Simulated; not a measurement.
# Angle-resolved view of the (111) face of fcc Pd (9-atom slab), part 2 of 2

How far below the vacuum do the levels of the (111) face of fcc Pd (9-atom slab) lie, and where along the normal do they sit? Spin–orbit coupling is left out of the bands unless a step names it.

DFT, PBEsol, plane-wave PAW, default files, scalar-relativistic.

So far, work function, upper face (eV): step 2 (relaxation) 5.35.

## 3. Bands by layer

This is the main run. States are solved along the surface zone's path and weighed by where they lie along the normal, since photoemission sees the top layers.

input.yaml

```yaml
crystal:
  lattice:
    - [2.7527666992, 0.0, 0.0]
    - [1.3763833496, 2.3839658922, 0.0]
    - [0.0, 0.0, 30.9809967836]
  atoms:
    - { symbol: Pd, position: [0.0, 0.0, 0.787931815] }
    - { symbol: Pd, position: [0.3333333333, 0.3333333333, 0.7158745252] }
    - { symbol: Pd, position: [0.6666666667, 0.6666666667, 0.6442768797] }
    - { symbol: Pd, position: [0.0, 0.0, 0.572548492] }
    - { symbol: Pd, position: [0.3333333333, 0.3333333333, 0.5] }
    - { symbol: Pd, position: [0.6666666667, 0.6666666667, 0.427451508] }
    - { symbol: Pd, position: [0.0, 0.0, 0.3557231203] }
    - { symbol: Pd, position: [0.3333333333, 0.3333333333, 0.2841254748] }
    - { symbol: Pd, position: [0.6666666667, 0.6666666667, 0.212068185] }
kpoints:
  mp_grid: { grid: [18, 18, 1] }
scf:
  occupations: { method: fermi_dirac, width: 0.05 }
  n_extra_bands: 9
hamiltonian:
  xc: pbesol
  pseudopotentials: { kind: paw }
output:
  forces: true
  write_potential: true
  volumetric_format: []
  efg: { contact_densities: true }
  dos:
    projected: true
    de: 0.05
    e_range: [-30, 12]
    method: { smearing: { sigma: 0.15, scheme: gaussian } }
  eigenstates:
    kpoints:
      - [-0.33333333, 0.33333333, 0.0]
      - [-0.36666667, 0.31666667, 0.0]
      - [-0.4, 0.3, 0.0]
      - [-0.43333333, 0.28333333, 0.0]
      - [-0.46666667, 0.26666667, 0.0]
      - [0.5, 0.25, 0.0]
      # [... 40 more points ...]
      - [-0.36666667, 0.26666667, 0.0]
      - [-0.35, 0.3, 0.0]
    e_range: [-8.0, 4.0]
    unfold:
      supercell_matrix: [[1, 0, 0], [0, 1, 0], [0, 0, 1]]
      layers:
        axis: 3
        edges: [0.082957, 0.319924, 0.392143, 0.607857, 0.680075, 0.917042]
```

Command:

```sh
$ dft run input.yaml --threads 4 --pin off --max-ram 12288MiB --backend cpu --events-out ev --progress --plain --runs-dir out
```

Numbers of over 12 decimals in the logs are rounded to 6 here.

The program printed:

```text
[...]
Pd: output.efg is read without spin–orbit coupling, which moves field gradients at and beside such atoms by some per cent and up to a factor of two; PAW files take it under magnetization.noncollinear and magnetization.spin_orbit
[...]
Crystal: 9 atoms, lattice volume = 203.313 Å³
Basis set: ecut = 420 eV, 3985 PW (Γ), exchange–correlation on 40×40×432 points (8 copies of the dense FFT grid, shifted against one another)
Bands: 90, of which v1, the nominal top of the filled ones, is band 81 counted from 1 (80 counted from 0)
Symmetry: 12 space group operations
[...]
k-points: 37 of 324
[...]
SCF iter   1: F=—  HF=-62158.644775 eV  |F-HF|=—  |Δ(HF+E_count)|=         —  Δρ=2.22e-2  dr2=2.04e1  ethr=1.77e-3  ⟨swp⟩=6.4  Hψ=12074  notcnv=0
[...]
SCF iter  12: F=-62158.508085 eV  HF=-62158.508085 eV  |F-HF|=3.06e-8  |Δ(HF+E_count)|=   6.51e-9  Δρ=2.49e-6  dr2=4.48e-8  ethr=6.17e-11  ⟨swp⟩=13.5  Hψ=25230  notcnv=0
SCF 1 converged in 12 iterations: F = -62158.508085 eV  dr2 = 4.48e-8
[...]
NSCF: frozen V_eff on 48 k-points
[...]
SCF converged after 12 iterations
Free energy (F): -62158.508085 eV
[...]
Internal energy: -62158.335895 eV  (E = F + TS)
E sigma→0 (E₀):  -62158.421990 eV
Entropy (-TS):   -0.172190 eV (-19.132 meV/atom)
Fermi energy:    10.972513 eV
[...]
--- Forces (eV/Å), atoms counted from 1 ---
  atom   1  Pd    -0.00000000     0.00000000     0.01287217
  atom   2  Pd     0.00000000     0.00000000    -0.00260937
  atom   3  Pd    -0.00000000    -0.00000000     0.00348246
  atom   4  Pd    -0.00000000    -0.00000000    -0.11993768
  atom   5  Pd    -0.00000000     0.00000000     0.00000000
  atom   6  Pd    -0.00000000     0.00000000     0.11993768
  atom   7  Pd     0.00000000     0.00000000    -0.00348246
  atom   8  Pd     0.00000000    -0.00000000     0.00260937
  atom   9  Pd     0.00000000    -0.00000000    -0.01287217
  max |Σ_I F_I| component: 1.39e-17 eV/Å
--- PAW observables at the nuclei: V_zz in 10²¹ V/m², potentials from the cell's mean, atoms counted from 1 ---
  atom   1  Pd V_zz =    -3.646949   η = 0.0000   by run symmetry: allowed
            electrostatic potential = -7246.563009 V   contact ρ = 864345.120284 e/Å³
  atom   2  Pd V_zz =    -0.127214   η = 0.0000   by run symmetry: allowed
            electrostatic potential = -7246.237414 V   contact ρ = 864347.966243 e/Å³
  atom   3  Pd V_zz =    +0.235918   η = 0.0000   by run symmetry: allowed
            electrostatic potential = -7246.200908 V   contact ρ = 864349.980015 e/Å³
  atom   4  Pd V_zz =    +0.145539   η = 0.0000   by run symmetry: allowed
            electrostatic potential = -7246.224557 V   contact ρ = 864349.539794 e/Å³
  atom   5  Pd V_zz =    +0.246359   η = 0.0000   by run symmetry: allowed
            electrostatic potential = -7246.227775 V   contact ρ = 864348.747677 e/Å³
  atom   6  Pd V_zz =    +0.145539   η = 0.0000   by run symmetry: allowed
            electrostatic potential = -7246.224557 V   contact ρ = 864349.539794 e/Å³
  atom   7  Pd V_zz =    +0.235918   η = 0.0000   by run symmetry: allowed
            electrostatic potential = -7246.200908 V   contact ρ = 864349.980015 e/Å³
  atom   8  Pd V_zz =    -0.127214   η = 0.0000   by run symmetry: allowed
            electrostatic potential = -7246.237414 V   contact ρ = 864347.966243 e/Å³
  atom   9  Pd V_zz =    -3.646949   η = 0.0000   by run symmetry: allowed
            electrostatic potential = -7246.563009 V   contact ρ = 864345.120284 e/Å³
--- Band table (eV; the first three rows and the last of 37) ---
  k-point 0: bands = [... 77 lower, 9.8763, 10.0550, 10.0550, 10.3462, 10.3462, 10.6282, 10.6282, 10.8545, ... 5 higher]
  k-point 1: bands = [... 77 lower, 9.9136, 10.0641, 10.0751, 10.2466, 10.3507, 10.4634, 10.6041, 10.6321, ... 5 higher]
  k-point 2: bands = [... 77 lower, 9.9138, 9.9348, 10.0628, 10.0873, 10.3131, 10.3617, 10.6420, 10.7993, ... 5 higher]
  k-point 36: bands = [... 77 lower, 10.7386, 10.8107, 10.8107, 10.8385, 16.9454, 16.9609, 16.9609, 17.1486, ... 5 higher]
```

It took 22 s on 4 threads of Arm Neoverse V2, shared host; peak memory 1.1 GiB; 86 s of CPU time.

Numbers from this step:

* free energy: -62158.5081 eV
* energy at zero smearing: -62158.4220 eV
* smearing term TS: 0.1722 eV
* Fermi energy: 10.97 eV
* zero of energy: Fermi level
* share of occupied states in no projected shell: 0.0648 of the occupied states in the window
* DOS at the Fermi level: 20.67 states/eV/cell
* work function, upper face: 5.392 eV
* work function, lower face: 5.392 eV

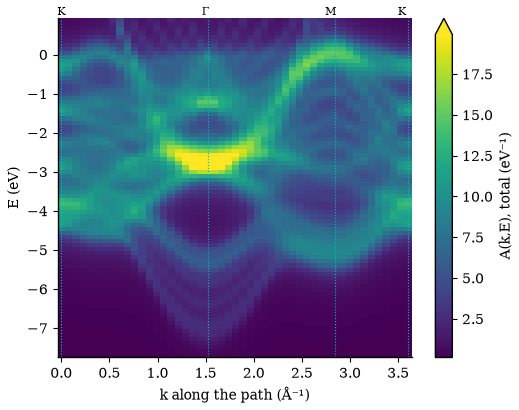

A(k,E), total over k along the path and E. Zero: Fermi level.

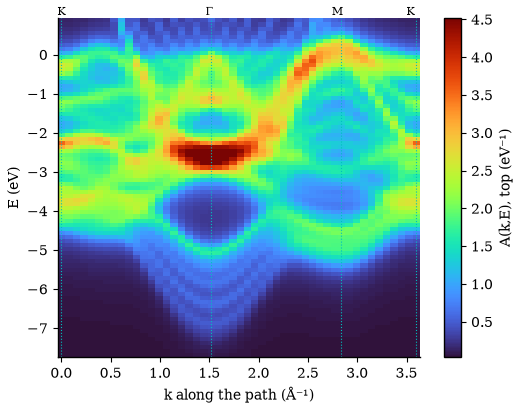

A(k,E), top over k along the path and E. Zero: Fermi level.

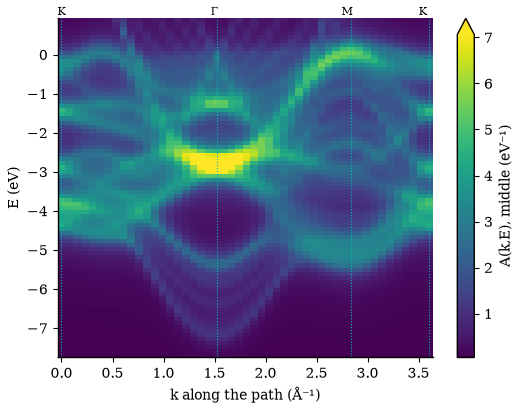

A(k,E), middle over k along the path and E. Zero: Fermi level.

Peaks of A(k,E) at the labelled points: for each region the eleven nearest the zero at most, each over 6 % of that point's highest, and the highest may be left out; weight and spread sum the levels within three half widths or 0.3 eV, so near peaks share levels. Peaks of the spectral function, the first 40 of 57 rows:

| point | weight on | E (eV) | A (1/eV) | weight near the peak | rms spread of levels (eV) |
| --- | --- | --- | --- | --- | --- |
| K | total | -4.28 | 11.58 | 15 | 0.265 |
| K | total | -3.8 | 13.68 | 14 | 0.273 |
| K | total | -2.86 | 11.19 | 13 | 0.383 |
| K | total | -2.28 | 8.859 | 8 | 0.25 |
| K | total | -1.44 | 11.65 | 8 | 0.118 |
| K | total | -0.28 | 11.37 | 9 | 0.128 |
| K | top | -3.78 | 2.664 | 3.162 | 0.302 |
| K | top | -3.44 | 2.41 | 3.041 | 0.333 |
| K | top | -2.78 | 2.138 | 3.079 | 0.275 |
| K | top | -2.28 | 3.577 | 2.669 | 0.213 |
| K | top | -1.22 | 2.165 | 1.498 | 0.127 |
| K | top | -0.3 | 2.597 | 2.03 | 0.126 |
| K | middle | -4.34 | 4.345 | 5.134 | 0.262 |
| K | middle | -3.8 | 5.147 | 4.312 | 0.199 |
| K | middle | -2.9 | 4.515 | 2.998 | 0.102 |
| K | middle | -1.46 | 4.87 | 3.031 | 0.06 |
| K | middle | -0.24 | 3.508 | 2.972 | 0.139 |
| Γ | total | -6.92 | 2.62 | 3 | 0.33 |
| Γ | total | -6.4 | 2.506 | 3 | 0.423 |
| Γ | total | -5.36 | 6.034 | 6 | 0.271 |
| Γ | total | -2.8 | 24.37 | 23 | 0.2 |
| Γ | total | -1.22 | 15.07 | 13 | 0.233 |
| Γ | total | -0.1 | 10.01 | 9 | 0.231 |
| Γ | top | -6.9 | 0.492 | 0.559 | 0.307 |
| Γ | top | -6.4 | 0.62 | 0.735 | 0.409 |
| Γ | top | -5.86 | 0.671 | 0.771 | 0.401 |
| Γ | top | -5.08 | 1.693 | 1.179 | 0.147 |
| Γ | top | -2.68 | 4.779 | 4.981 | 0.205 |
| Γ | top | -1.14 | 3.036 | 2.577 | 0.216 |
| Γ | top | -0.1 | 2.669 | 2.305 | 0.214 |
| Γ | middle | -7.18 | 1.112 | 0.751 | 0.126 |
| Γ | middle | -6.4 | 0.864 | 0.916 | 0.392 |
| Γ | middle | -5.36 | 2.453 | 1.887 | 0.222 |
| Γ | middle | -2.84 | 8.706 | 7.774 | 0.156 |
| Γ | middle | -1.26 | 5.716 | 3.944 | 0.122 |
| Γ | middle | -0.34 | 2.792 | 3.212 | 0.311 |
| Γ | middle | -0.08 | 2.846 | 2.779 | 0.233 |
| M | total | -5.06 | 9.379 | 12 | 0.308 |
| M | total | -3.64 | 3.629 | 4 | 0.39 |
| M | total | -2.92 | 7.704 | 7 | 0.285 |

The DOS has structure finer than the step of the table below, so its rows give means over 1 eV, whole bins alone (the curve runs from -9.03 to 0.675 eV). Peaks (eV: height): total -4.6: 17.9, -2.6: 24.5, -0.1: 24.1; Pd 4d -4.6: 16.7, -2.6: 23.5, -0.1: 23.0; Pd 5p* -5.0: 1.46, -2.5: 1.11, -0.2: 1.16; Pd 5s -4.7: 0.0908.

* holds the states left over by the projection beside any projected weight of its own. DOS against E, zero at the Fermi level; means over each step; values in states/eV/cell:

```
E (eV)   total    Pd 4d  Pd 5p*    Pd 5s
    -8  7.7e-5        0  7.7e-5        0
    -7   0.267  0.00717   0.260   8.4e-6
    -6   0.999    0.220   0.778  0.00128
    -5    11.5     10.2    1.24   0.0666
    -4    14.8     14.2   0.538   0.0312
    -3    17.9     17.1   0.758  0.00862
    -2    17.5     16.5   0.963  0.00574
    -1    16.6     15.7   0.876  0.00564
     0    15.1     14.1    1.07  0.00541
```

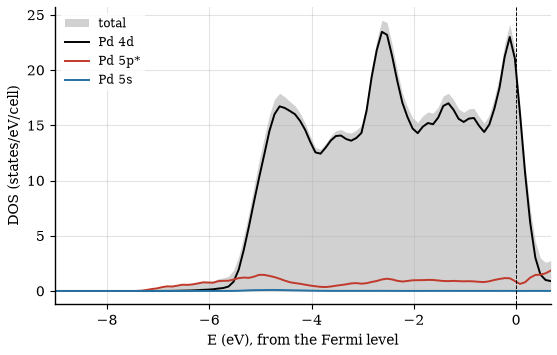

DOS, plotted against E.

This run's widths, added to any smearing of the DOS itself: Gaussian 0.6 eV, Lorentzian 0.2 eV. The intensity by binding energy, zero at the Fermi level; values in % of the maximum within 13 eV:

```csv
binding energy (eV),21.2 eV,40.8 eV,1253.6 eV,1486.7 eV,5950 eV
-1,2.83,2.84,2.80,2.80,2.79
0,52.3,52.1,52.0,51.9,51.8
1,84.4,88.9,82.3,82.1,81.4
2,88.4,93.0,86.3,86.1,85.5
3,83.7,78.4,85.5,85.6,86.1
4,71.2,66.5,72.4,72.5,73.0
5,45.5,32.9,50.2,50.6,52.9
6,4.12,3.03,4.38,4.43,5.06
7,1.18,0.960,1.20,1.21,1.41
8,0.601,0.536,0.619,0.621,0.641
9,0.394,0.358,0.404,0.405,0.414
```

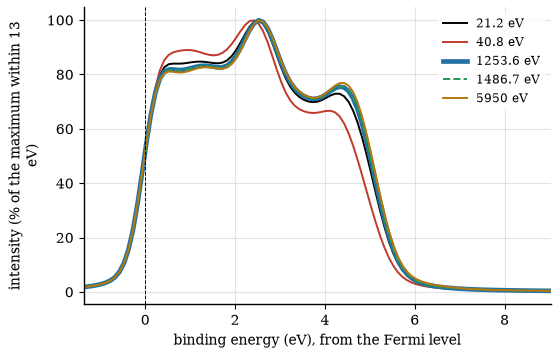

Intensity against binding energy.

Maxima picked by a test of local sharpness, so broad peaks and shoulders can be missing; peaks within 0.45 eV of a curve's cut are left out. Valence peaks, by row:

```
photon energy (eV)  binding energy (eV)  height (% of the maximum within 13 eV)  main shell  its share (%)
              21.2                  4.3                                   73.01       Pd 4d          99.67
              21.2                  2.5                                     100       Pd 4d          99.72
              21.2                  1.2                                   84.73       Pd 4d          99.68
              40.8                  4.1                                   66.68       Pd 4d          99.98
              40.8                  2.4                                     100       Pd 4d          99.98
              40.8                 0.95                                      89       Pd 4d          99.98
              1254                 4.35                                   75.55       Pd 4d          99.75
              1254                 2.55                                     100       Pd 4d          99.82
              1254                  1.3                                   83.22       Pd 4d          99.79
              1487                 4.35                                   75.76       Pd 4d          99.71
              1487                 2.55                                     100       Pd 4d          99.79
              1487                  1.3                                   83.11       Pd 4d          99.76
              5950                  4.4                                   76.99       Pd 4d          98.55
              5950                 2.55                                     100       Pd 4d          99.13
              5950                 1.35                                   82.72       Pd 4d          98.97
              5950                 0.55                                   81.11       Pd 4d             99
```

The planar mean, electrostatic potential oscillates, so the rows of the table below give means over windows of 2.15 Å about each position, cut where the curve ends. Its maxima inside the range that stand out by 2 % of the span (Å: eV): 7.7: 0.867, 9.9: 0.663, 12.2: 0.605, 14.3: 0.881, 16.6: 0.881, 18.8: 0.605, 21.1: 0.663, 23.2: 0.867. Its minima: 6.6: -18.5, 8.7: -18.5, 11.0: -18.6, 13.2: -18.5, 15.5: -18.6, 17.8: -18.5, 19.9: -18.6, 22.2: -18.5, 24.4: -18.5.

From the Fermi level. Table of planar mean, electrostatic potential by z; means over each step:

```
z (Å)  planar mean, electrostatic potential (eV)
 1.07                                       5.39
 3.22                                       5.37
 5.37                                     -0.718
 7.52                                      -8.12
 9.67                                      -8.47
11.82                                      -8.49
13.97                                      -8.34
16.12                                      -8.44
18.27                                      -8.70
20.42                                      -8.80
22.57                                      -8.71
24.72                                      -8.02
26.87                                       5.18
29.02                                       5.39
```

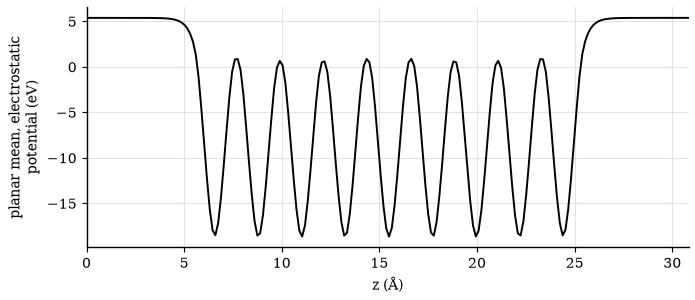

Planar mean, electrostatic potential against z.

Shapes are the site's partial DOS without matrix elements, which overweights lines from ligand s bands. Table of intensity, Pd L-beta2 by emission energy less the core level's binding energy, zero at the Fermi level; read off at these points:

```csv
emission energy less the core level's binding energy (eV),"intensity, Pd L-beta2 (% of the unpolarised maximum)"
-9.00,6.69
-8.50,8.05
-8.00,9.89
-7.50,12.5
-7.00,16.3
-6.50,22.0
-6.00,30.9
-5.50,44.1
-5.00,60.0
-4.50,74.2
-4.00,83.9
-3.50,91.1
-3.00,97.0
-2.50,99.9
-2.42,100.0
-2.00,98.5
-1.50,94.1
-1.00,87.3
-0.50,76.3
0.00,60.3
0.50,42.9
1.00,29.7
```

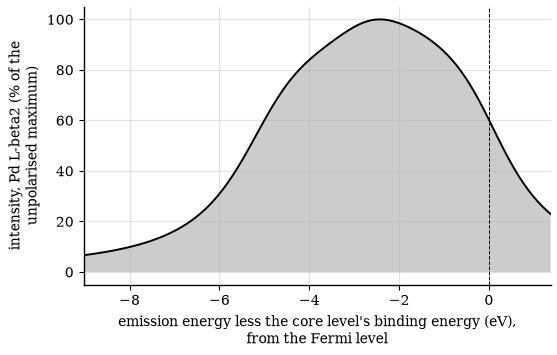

Intensity, Pd L-beta2, plotted against emission energy less the core level's binding energy.

Window up to 0.7 eV. Shell moments, by row:

```
element  shell  occupied states an atom  centre of occupied part (eV)  rms width of occupied part (eV)  centre up to the window's top (eV)  rms width up to the window's top (eV)
     Pd    5p*                   0.6606                        -3.359                             2.02                              -2.851                                  2.281
     Pd     4d                    9.314                        -2.505                            1.507                               -2.37                                  1.581
```

Shapes are the site's partial DOS without matrix elements, which overweights lines from ligand s bands. Emission peaks, by row:

| line | energy (eV) | height (%) |
| --- | --- | --- |
| Pd L-beta2 | -2.45 | 100 |

The spectra weight each projected shell by its atomic cross section (Dirac–Hartree–Slater) and angular factor, for linear light with the analyser at 0° from the polarisation. Broadening, on top of any smearing of the DOS itself: a Gaussian of 0.6 eV and a Lorentzian of 0.2 eV plus 0 times the binding energy (full widths), Fermi edge at 77 K. Each atom is damped by exp[−depth/(λ cos θ)], θ = 60° from the normal, λ from the universal curve. Curves are cut 10 eV under the photon energy, above any shell that the free atom's threshold puts out of reach, or at the lower edge of the window: 9.1 eV at 21.2 eV, 9.1 eV at 40.8 eV, 9.1 eV at 1253.6 eV, 9.1 eV at 1486.7 eV and 9.1 eV at 5950 eV. A star in tables and legends marks shells that hold the states left over by the projection (6.5 % of the filled ones), a stand-in for orbitals that the files don't project on. Dipole terms alone, which is rough above 3 keV; no background, satellites or final-state effects.

Share of each shell in the spectrum's area (%), by photon energy:

```csv
shell,21.2 eV,40.8 eV,1253.6 eV,1486.7 eV,5950 eV
Pd 4d,99.6,100.0,99.7,99.7,98.6
```

Cross sections used, in Mb an electron:

```csv
shell,21.2 eV,40.8 eV,1253.6 eV,1486.7 eV,5950 eV
Pd 4d,2.7,3.1,0.0026,0.0016,1.9e-5
```

Regions along c: top from 21.1 to 28.4 Å, middle from 12.1 to 18.8 Å.

States with weight above 0.08 nearest the zero at K of the zone, within the window kept, -7.2 to 1.0 eV (levels that the program groups as degenerate share a row):

```
E (eV)  weight, total  weight, top  weight, middle
 -1.48           1.00         0.01            0.53
 -1.43           2.00         0.37            0.63
 -1.41           1.00         0.02            0.48
 -1.19           2.00         0.92            0.10
 -0.48           2.00         0.56            0.65
 -0.41           1.00         0.17            0.59
 -0.30           2.00         0.44            0.35
 -0.23           1.00         0.41            0.02
 -0.16           2.00         0.21            0.98
 -0.13           1.00         0.24            0.39
```

States with weight above 0.08 nearest the zero at Γ of the zone, within the window kept, -7.2 to 1.0 eV (levels that the program groups as degenerate share a row):

```csv
E (eV),"weight, total","weight, top","weight, middle"
-1.28,2.00,0.12,1.74
-1.25,2.00,0.40,0.23
-1.13,2.00,0.71,0.54
-1.10,1.00,0.24,0.27
-0.92,2.00,0.55,0.43
-0.63,2.00,0.42,0.60
-0.34,2.00,0.54,0.88
-0.12,2.00,0.74,0.13
-0.03,1.00,0.19,0.45
-0.03,2.00,0.41,0.72
```

The largest force component on a free atom is 0.013 eV/Å, so the atoms are at rest for these settings too. The work function differs by 0.04 eV from that of the relaxation's coarser mesh, a measure of the mesh error. At the Fermi level the DOS is 20.67 states/eV a cell, and on the broadened curves Pd 4d holds 96 % of the total there.

## 4. Summary of results

```json
{
 "work function": "5.39 eV",
 "Pd 4d centre of the filled part above −10 eV, from the plotted curve, layer 1": "-2.17 eV",
 "Pd 4d centre of the filled part above −10 eV, from the plotted curve, layer 3": "-2.70 eV",
 "Pd 4d centre of the filled part above −10 eV, from the plotted curve, middle": "-2.64 eV"
}
```

In words: The Fermi level of the (111) face of fcc Pd (9-atom slab) lies 5.39 eV below the vacuum. Only the strongest levels a point were stored, too few to count surface states. At 21.2 eV the valence spectrum has its highest listed peaks within 8.65 eV at 1.2 eV (Pd 4d), 2.5 eV (Pd 4d) and 4.3 eV (Pd 4d). At 1486.7 eV the valence spectrum has its highest listed peaks within 8.65 eV at 1.3 eV (Pd 4d), 2.5 eV (Pd 4d) and 4.3 eV (Pd 4d). The shell named is the one with most of the intensity, cross sections included, not always the one with most states there. Small or evenly spaced maxima in the DOS and spectra can be ripples of the k-mesh or the slab's few quantum-well levels. Spin–orbit coupling is left out, which matters for the heavy atoms here.

[Logs are printed without paths, hosts, clocks, repeated set-up lines and the standing remarks that a program may print on its own settings, such as how far it seeks lower states.]

[Hosts, paths, dates, database ids (printed as entryN), source tags and the programs' standing remarks are cut or masked in the printed files.]

[Maps of the electrostatic potential energy from the program leave out the sawtooth potential of an applied field or a dipole correction, so their vacuum need not be flat; work functions include it.]
